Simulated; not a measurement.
# BeAs+ (triplet): correlated methods under varied settings at distance As1–Be2 = 2.972 Å

Aim: run BeAs+ (triplet) at one geometry under a spread of methods and options, and see what each costs and gives.

Program: an electronic-structure code, Gaussian basis. Level of theory: the settings change from run to run. These are calculated values, not measurements.

52 further runs of the same task are left out: 25 for a known fault of the program, 2 for a mislabelled method, 20 that didn't finish, 5 set aside as unsound or not needed.

## Step 1: What is computed

The geometry derives from a PBE0/def2-TZVP stationary point (not a proven minimum). One bond is set to the value named and the two fragments are kept rigid. No spin-orbit coupling is included. The filled d shell of As may be among the frozen orbitals whatever the setting's name suggests; the logs give the count.

2 atoms, charge 1, spin multiplicity 3.

Atoms are counted from 1 here; the program's logs count them from 0.

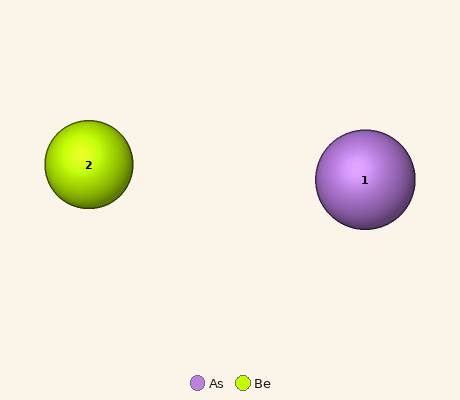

The structure; arsenic purple, beryllium green; atoms are numbered from 1 in the order of the file.

Coordinates:

```xyz
2

As    0.00000    0.00000    0.00000
Be    0.00000    0.00000    2.97200
```

## Step 2: BCCD/def2-TZVP

The input, in.yaml:

```yaml
crystal:
  periodic: [false, false, false]
  atoms:
    - {symbol: As, position_ang: [0.000000, 0.000000, 0.000000]}
    - {symbol: Be, position_ang: [0.000000, 0.000000, 2.972000]}
basis:
  gaussian: {orbitals: def2-TZVP}
total_charge: 1
magnetization: {spin_polarized: true, initial_magnetization: 2}
hamiltonian: {xc: {name: r2SCAN}}
correlation: {method: bccd, electrons: outside_noble_gas}
scf: {omitted_lower_state_checks: [cluster_reference]}
```

Launch:

```console
$ dft run in.yaml --threads 1 --pin off --events-out ev --progress --plain --max-ram 2393MiB
```

Output, shortened:

```text
Functional definition: r2SCAN
  name "r2SCAN"
  cite "Furness, Kaplan, Ning, Perdew & Sun, J. Phys. Chem. Lett. 11, 8208 (2020) doi:10.1021/acs.jpclett.0c02405"
  cite "Furness, Kaplan, Ning, Perdew & Sun, J. Phys. Chem. Lett. 11, 9248 (2020) doi:10.1021/acs.jpclett.0c03077"
  parent r2scan
[...]
475 factors; integrals over basis functions are off by at most 1.2e-3 eV
[...]
mean field -61230.52082112 eV, -2250.1801366386 hartree, gradient 1.5e-6 eV, S^2 2.397524; 0 other end points of the search recorded, 0 dependent functions left out
15 core orbitals not correlated: weight in the atoms' cores, before any rotation towards them, 1.000 or more for the frozen orbitals, at most 0.000 for the correlated occupied ones
reference -61184.39629853 eV, -2248.4850916977 hartree; 4, 2 occupied and 48, 50 virtual orbitals, 475 factors
second order -2.42015248 eV of doubles, -0.16739057 eV of singles
cycle   1  -2.91039576 eV  change   -3.2e-1 eV  update   5.8e-2
[...]
cycle  20  -3.10330487 eV  change    1.3e-6 eV  update   1.8e-6
Total energy: -61187.49960340 eV, -2248.5991360480 hartree
Checks for a lower state left out: cluster_reference
```

It took 6 s on 1 thread of Arm Neoverse V2, shared host.

From the report: ⟨S²⟩ of the determinant 2.398 (pure triplet: 2.00); correlation -3.1033 eV; largest double amplitude 0.18.

## Step 3: CISDT/cc-pVDZ

The input, in.yaml:

```yaml
crystal:
  periodic: [false, false, false]
  atoms:
    - {symbol: As, position_ang: [0.000000, 0.000000, 0.000000]}
    - {symbol: Be, position_ang: [0.000000, 0.000000, 2.972000]}
basis:
  gaussian: {orbitals: cc-pVDZ}
total_charge: 1
magnetization: {spin_polarized: false, initial_magnetization: 2}
correlation: {active_space: {ras: {orbitals: [2, 2, 22], electrons: 6, max_holes: 3, max_particles: 3}, fixed_orbitals: true}}
output: {forces: true}
```

Same command.

Output, shortened:

```text
Functional definition: HF
  name "HF"
  cite "Fock, Z. Phys. 61, 126 (1930) doi:10.1007/BF01340294"
  parent pbe
[...]
459 factors; integrals over basis functions are off by at most 9.3e-4 eV
[...]
mean field -61183.41620927 eV, -2248.4490740815 hartree, gradient 6.4e-6 eV, S^2 2.000000; 10 other end points of the search recorded, 0 dependent functions left out
reference -61183.41620927 eV, -2248.4490740815 hartree; 19, 17 occupied and 22, 24 virtual orbitals, 459 factors
state -61186.56601030 eV, -2248.5648271346 hartree
[...]
Total energy: -61186.56601030 eV, -2248.5648271346 hartree
Atom 0 at     0.000000     0.000000     0.000000 Å, force     0.000000     0.000000     1.344373 eV/Å
Atom 1 at     0.000000     0.000000     2.972000 Å, force    -0.000000    -0.000000    -1.344373 eV/Å
Dipole moment:     0.000000     0.000000     1.584145 e Å
```

It took 2.6 s on 1 thread of Arm Neoverse V2, shared host.

From the report: 65,432 determinants.

## Step 4: HF/6-31G

The input, in.yaml:

```yaml
crystal:
  periodic: [false, false, false]
  atoms:
    - {symbol: As, position_ang: [0.000000, 0.000000, 0.000000]}
    - {symbol: Be, position_ang: [0.000000, 0.000000, 2.972000]}
basis:
  gaussian: {orbitals: 6-31G}
total_charge: 1
magnetization: {spin_polarized: false, initial_magnetization: 2}
hamiltonian: {xc: hf}
scf: {lower_state_search: off}
output: {forces: true, orbitals: {seedname: orbitals}}
```

Same command.

Output, shortened:

```text
Functional definition: HF
  name "HF"
  cite "Fock, Z. Phys. 61, 126 (1930) doi:10.1007/BF01340294"
  parent pbe
[...]
375 factors; integrals over basis functions are off by at most 5.3e-4 eV
[...]
mean field -61174.98100415 eV, -2248.1390860112 hartree, gradient 4.7e-6 eV, S^2 2.000000; 0 other end points of the search recorded, 0 dependent functions left out
[...]
reference -61174.98100415 eV, -2248.1390860112 hartree; 19, 17 occupied and 19, 21 virtual orbitals, 375 factors
Total energy: -61174.98100415 eV, -2248.1390860112 hartree
Atom 0 at     0.000000     0.000000     0.000000 Å, force     0.000000     0.000000     1.213438 eV/Å
Atom 1 at     0.000000     0.000000     2.972000 Å, force    -0.000000    -0.000000    -1.213438 eV/Å
Dipole moment:     0.000000    -0.000000     1.518438 e Å
Checks for a lower state left out: stability, starts, cluster_reference, orbital_swaps, neighbouring_geometries, increment
```

Run time: 0.36 s. Hardware: 1 thread of Arm Neoverse V2, shared host.

## Step 5: CASCI(6,6)/cc-pVDZ

The input, in.yaml:

```yaml
crystal:
  periodic: [false, false, false]
  atoms:
    - {symbol: As, position_ang: [0.000000, 0.000000, 0.000000]}
    - {symbol: Be, position_ang: [0.000000, 0.000000, 2.972000]}
basis:
  gaussian: {orbitals: cc-pVDZ}
total_charge: 1
magnetization: {spin_polarized: false, initial_magnetization: 2}
correlation: {active_space: {window: {electrons: 6, orbitals: 6}, fixed_orbitals: true}}
output: {forces: true}
```

The command is unchanged.

Output, shortened:

```text
Functional definition: HF
  name "HF"
  cite "Fock, Z. Phys. 61, 126 (1930) doi:10.1007/BF01340294"
  parent pbe
[...]
459 factors; integrals over basis functions are off by at most 9.3e-4 eV
[...]
mean field -61183.41620927 eV, -2248.4490740815 hartree, gradient 6.4e-6 eV, S^2 2.000000; 10 other end points of the search recorded, 0 dependent functions left out
reference -61183.41620927 eV, -2248.4490740815 hartree; 19, 17 occupied and 22, 24 virtual orbitals, 459 factors
state -61184.19431291 eV, -2248.4776688630 hartree
[...]
WARN: the results are in doubt because the space or a class takes a part of the degenerate orbitals at -3.7352 eV
Total energy: -61184.19431291 eV, -2248.4776688630 hartree
Atom 0 at     0.000000     0.000000     0.000000 Å, force     0.000000     0.000000     1.104489 eV/Å
Atom 1 at     0.000000     0.000000     2.972000 Å, force    -0.000000    -0.000000    -1.104489 eV/Å
Dipole moment:     0.000000    -0.000000     1.597874 e Å
In doubt: the space or a class takes a part of the degenerate orbitals at -3.7352 eV
```

It took 1.3 s on 1 thread of Arm Neoverse V2, shared host.

From the report: 96 determinants; active occupations 2.00, 1.80, 1.00, 1.00, 0.19, 0.01. The program marks this result as in doubt; its last lines say why.

## Step 6: NEVPT4(SD)(6,7)/cc-pVDZ

in.yaml: that of step 5 with these lines changed.

```diff
@@ -9,3 +9,4 @@
 magnetization: {spin_polarized: false, initial_magnetization: 2}
-correlation: {active_space: {window: {electrons: 6, orbitals: 6}, fixed_orbitals: true}}
-output: {forces: true}
+hamiltonian: {pseudopotentials: {relativity: scalar}}
+correlation: {method: fic_nevpt4_sd, electrons: outside_noble_gas, active_space: {window: {electrons: 6, orbitals: 7}}}
+scf: {lower_state_search: off}
```

The command is unchanged.

Output, shortened:

```text
Functional definition: HF
  name "HF"
  cite "Fock, Z. Phys. 61, 126 (1930) doi:10.1007/BF01340294"
  parent pbe
[...]
459 factors; integrals over basis functions are off by at most 9.4e-4 eV
[...]
mean field -61711.49991728 eV, -2267.8557924031 hartree, gradient 7.6e-6 eV, S^2 2.000000; 0 other end points of the search recorded, 0 dependent functions left out
reference -61711.49991728 eV, -2267.8557924031 hartree; 19, 17 occupied and 22, 24 virtual orbitals, 459 factors
state -61713.01152942 eV, -2267.9113431244 hartree
state -61713.01152942 eV, -2267.9113431244 hartree; corrected -61714.62894078 eV, -2267.9707818959 hartree
Total energy: -61714.62894078 eV, -2267.9707818959 hartree
Relativity: scalar
Checks for a lower state left out: stability, starts, cluster_reference, orbital_swaps, neighbouring_geometries, increment
```

Wall time 4.1 s (1 thread of Arm Neoverse V2, shared host).

From the report: 617 determinants; active occupations 1.98, 1.71, 1.00, 1.00, 0.29, 0.01, 0.01.

## Step 7: CISDT/def2-SVP

The input, in.yaml:

```yaml
crystal:
  periodic: [false, false, false]
  atoms:
    - {symbol: As, position_ang: [0.000000, 0.000000, 0.000000]}
    - {symbol: Be, position_ang: [0.000000, 0.000000, 2.972000]}
basis:
  gaussian: {orbitals: def2-SVP}
total_charge: 1
magnetization: {spin_polarized: false, initial_magnetization: 2}
hamiltonian: {pseudopotentials: {relativity: scalar}}
correlation: {active_space: {ras: {orbitals: [2, 2, 22], electrons: 6, max_holes: 3, max_particles: 3}, fixed_orbitals: true}}
output: {forces: true}
```

Launched as before.

Output, shortened:

```text
Functional definition: HF
  name "HF"
  cite "Fock, Z. Phys. 61, 126 (1930) doi:10.1007/BF01340294"
  parent pbe
[...]
441 factors; integrals over basis functions are off by at most 3.5e-4 eV
[...]
mean field -61704.88775237 eV, -2267.6127998246 hartree, gradient 4.4e-6 eV, S^2 2.000000; 15 other end points of the search recorded, 0 dependent functions left out
reference -61704.88775237 eV, -2267.6127998246 hartree; 19, 17 occupied and 22, 24 virtual orbitals, 441 factors
state -61707.98640546 eV, -2267.7266732253 hartree
[...]
Total energy: -61707.98640546 eV, -2267.7266732253 hartree
Relativity: scalar
Atom 0 at     0.000000     0.000000     0.000000 Å, force    -0.000000     0.000000     1.216507 eV/Å
Atom 1 at     0.000000     0.000000     2.972000 Å, force     0.000000    -0.000000    -1.216507 eV/Å
Dipole moment:     0.000000     0.000000     1.623257 e Å
```

Wall time 2.8 s (1 thread of Arm Neoverse V2, shared host).

From the report: 65,432 determinants.

## Step 8: BCCD/def2-SVP

The input, in.yaml:

```yaml
crystal:
  periodic: [false, false, false]
  atoms:
    - {symbol: As, position_ang: [0.000000, 0.000000, 0.000000]}
    - {symbol: Be, position_ang: [0.000000, 0.000000, 2.972000]}
basis:
  gaussian: {orbitals: def2-SVP}
total_charge: 1
magnetization: {spin_polarized: false, initial_magnetization: 2}
hamiltonian: {xc: {name: r2SCAN}}
correlation: {method: bccd, electrons: outside_noble_gas}
scf: {lower_state_search: off}
```

The command is unchanged.

Output, shortened:

```text
Functional definition: r2SCAN
  name "r2SCAN"
  cite "Furness, Kaplan, Ning, Perdew & Sun, J. Phys. Chem. Lett. 11, 8208 (2020) doi:10.1021/acs.jpclett.0c02405"
  cite "Furness, Kaplan, Ning, Perdew & Sun, J. Phys. Chem. Lett. 11, 9248 (2020) doi:10.1021/acs.jpclett.0c03077"
  parent r2scan
[...]
442 factors; integrals over basis functions are off by at most 3.5e-4 eV
[...]
mean field -61222.56557790 eV, -2249.8877868425 hartree, gradient 1.6e-6 eV, S^2 2.000000; 0 other end points of the search recorded, 0 dependent functions left out
15 core orbitals not correlated: weight in the atoms' cores, before any rotation towards them, 1.000 or more for the frozen orbitals, at most 0.000 for the correlated occupied ones
reference -61175.77994698 eV, -2248.1684466187 hartree; 4, 2 occupied and 22, 24 virtual orbitals, 442 factors
second order -2.35602433 eV of doubles, -0.24253663 eV of singles
cycle   1  -3.00449825 eV  change   -4.1e-1 eV  update   8.9e-2
[...]
cycle  17  -3.28431587 eV  change   -3.1e-6 eV  update   6.8e-6
Total energy: -61179.06426285 eV, -2248.2891430007 hartree
Checks for a lower state left out: stability, starts, cluster_reference, orbital_swaps, neighbouring_geometries, increment
```

Run time: 1.9 s. Hardware: 1 thread of Arm Neoverse V2, shared host.

From the report: correlation -3.2843 eV; largest double amplitude 0.18.

## Step 9: BCCD(T)/cc-pVDZ

The input, in.yaml:

```yaml
crystal:
  periodic: [false, false, false]
  atoms:
    - {symbol: As, position_ang: [0.000000, 0.000000, 0.000000]}
    - {symbol: Be, position_ang: [0.000000, 0.000000, 2.972000]}
basis:
  gaussian: {orbitals: cc-pVDZ}
total_charge: 1
magnetization: {spin_polarized: false, initial_magnetization: 2}
hamiltonian: {xc: {name: PBE}}
correlation: {method: bccd_t, electrons: valence, diis_vectors: 12}
```

Launched as before.

Output, shortened:

```text
Functional definition: PBE
  name "PBE"
  cite "Perdew, Burke & Ernzerhof, Phys. Rev. Lett. 77, 3865 (1996) doi:10.1103/PhysRevLett.77.3865"
  parent pbe
[...]
459 factors; integrals over basis functions are off by at most 9.3e-4 eV
[...]
mean field -61220.23060284 eV, -2249.8019780915 hartree, gradient 2.1e-6 eV, S^2 2.000000; 6 other end points of the search recorded, 0 dependent functions left out
[...]
unrestricted determinant -61184.13623346 eV, -2248.4755344826 hartree, S^2 2.7113
9 core orbitals not correlated: weight in the atoms' cores, before any rotation towards them, 1.000 or more for the frozen orbitals, at most 0.000 for the correlated occupied ones
reference -61182.93108714 eV, -2248.4312461723 hartree; 10, 8 occupied and 22, 24 virtual orbitals, 459 factors
second order -2.93314896 eV of doubles, -0.44828295 eV of singles
cycle   1  -3.69647740 eV  change   -3.2e-1 eV  update   8.3e-2
[...]
cycle  17  -3.97325971 eV  change    1.1e-6 eV  update   3.5e-6
perturbative correction -0.11195246 eV, -0.0041141769 hartree
Total energy: -61187.01629931 eV, -2248.5813749505 hartree
```

Run time: 6 s. Hardware: 1 thread of Arm Neoverse V2, shared host.

From the report: correlation -4.0852 eV; largest double amplitude 0.18.

## Step 10: BCCD on ROHF/def2-SVP

The input, in.yaml:

```yaml
crystal:
  periodic: [false, false, false]
  atoms:
    - {symbol: As, position_ang: [0.000000, 0.000000, 0.000000]}
    - {symbol: Be, position_ang: [0.000000, 0.000000, 2.972000]}
basis:
  gaussian: {orbitals: def2-SVP, fitting: {mean_field: def2-universal-jkfit}}
total_charge: 1
magnetization: {spin_polarized: false, initial_magnetization: 2}
correlation: {method: bccd, electrons: all}
accuracy: high
scf: {lower_state_search: full}
```

Same command.

Output, shortened:

```text
Functional definition: HF
  name "HF"
  cite "Fock, Z. Phys. 61, 126 (1930) doi:10.1007/BF01340294"
  parent pbe
[...]
317 factors; integrals over basis functions are off by at most 2.7e-3 eV
[...]
mean field -61176.17982150 eV, -2248.1831417360 hartree, gradient 2.7e-8 eV, S^2 2.000000; 19 other end points of the search recorded, 0 dependent functions left out
[...]
determinant -61176.17982150 eV, -2248.1831417360 hartree, with singles and doubles -61183.13240138 eV, -2248.4386443341 hartree
determinant -61175.43307072 eV, -2248.1556991510 hartree, with singles and doubles -61182.02379808 eV, -2248.3979039143 hartree
determinant -61173.95473424 eV, -2248.1013712876 hartree, with singles and doubles -61180.36649160 eV, -2248.3369990246 hartree
determinant -61173.43877199 eV, -2248.0824100244 hartree, with singles and doubles -61180.04281231 eV, -2248.3251040300 hartree
determinant -61172.41708088 eV, -2248.0448635686 hartree, with singles and doubles -61179.16990990 eV, -2248.2930254580 hartree
determinant -61176.00343776 eV, -2248.1766597533 hartree, with singles and doubles -61183.12597665 eV, -2248.4384082295 hartree
determinant -61176.00343776 eV, -2248.1766597533 hartree, with singles and doubles -61183.12583956 eV, -2248.4384031917 hartree
determinant -61176.17982150 eV, -2248.1831417360 hartree, with singles and doubles -61183.13424235 eV, -2248.4387119883 hartree
unrestricted determinant -61176.90185115 eV, -2248.2096758364 hartree, S^2 2.7119
reference -61176.17982150 eV, -2248.1831417360 hartree; 19, 17 occupied and 22, 24 virtual orbitals, 317 factors
second order -6.45119362 eV of doubles, -0.08841458 eV of singles
cycle   1  -6.96527775 eV  change   -1.1e-2 eV  update   2.2e-2
[...]
cycle  29  -6.95397614 eV  change   -1.4e-9 eV  update   2.2e-9
Total energy: -61183.13379763 eV, -2248.4386956454 hartree
```

It took 15 s on 1 thread of Arm Neoverse V2, shared host.

From the report: correlation -6.9540 eV; largest double amplitude 0.18.

## Step 11: The runs in one table

Where basis and cores are those of an earlier FCI/cc-pVDZ run (-61186.6588 eV), and the state is the same kind, the miss against it is given. † marks a result that the program doubts.

```csv
level,correlated,functions,energy (eV),from FCI (meV),time
BCCD/def2-TZVP (on r2SCAN orbitals),outside noble gas,67,-61187.4996,,6 s
CISDT/cc-pVDZ,outside noble gas,41,-61186.5660,92.8,2.6 s
HF/6-31G,,38,-61174.9810,,0.36 s
"CASCI(6,6)/cc-pVDZ †",,41,-61184.1943,2464.5,1.3 s
"NEVPT4(SD)(6,7)/cc-pVDZ (relativity set)",outside noble gas,41,-61714.6289,,4.1 s
CISDT/def2-SVP (relativity set),outside noble gas,41,-61707.9864,,2.8 s
BCCD/def2-SVP (on r2SCAN orbitals),outside noble gas,41,-61179.0643,,1.9 s
BCCD(T)/cc-pVDZ (on PBE orbitals),valence,41,-61187.0163,,6 s
BCCD on ROHF/def2-SVP,all,41,-61183.1338,,15 s
```

## Step 12: What came out

```
quantity                        value
    runs                            9
quickest             HF/6-31G, 0.36 s
 slowest  BCCD on ROHF/def2-SVP, 15 s
```

What this shows: Total energies in different bases, with other cores or another treatment of relativity can't be set against each other. BCCD on ROHF/def2-SVP took 42 times as long as HF/6-31G; the jobs differ in more than the method. Hartree-Fock, CASSCF and CASCI lack dynamic correlation by design.
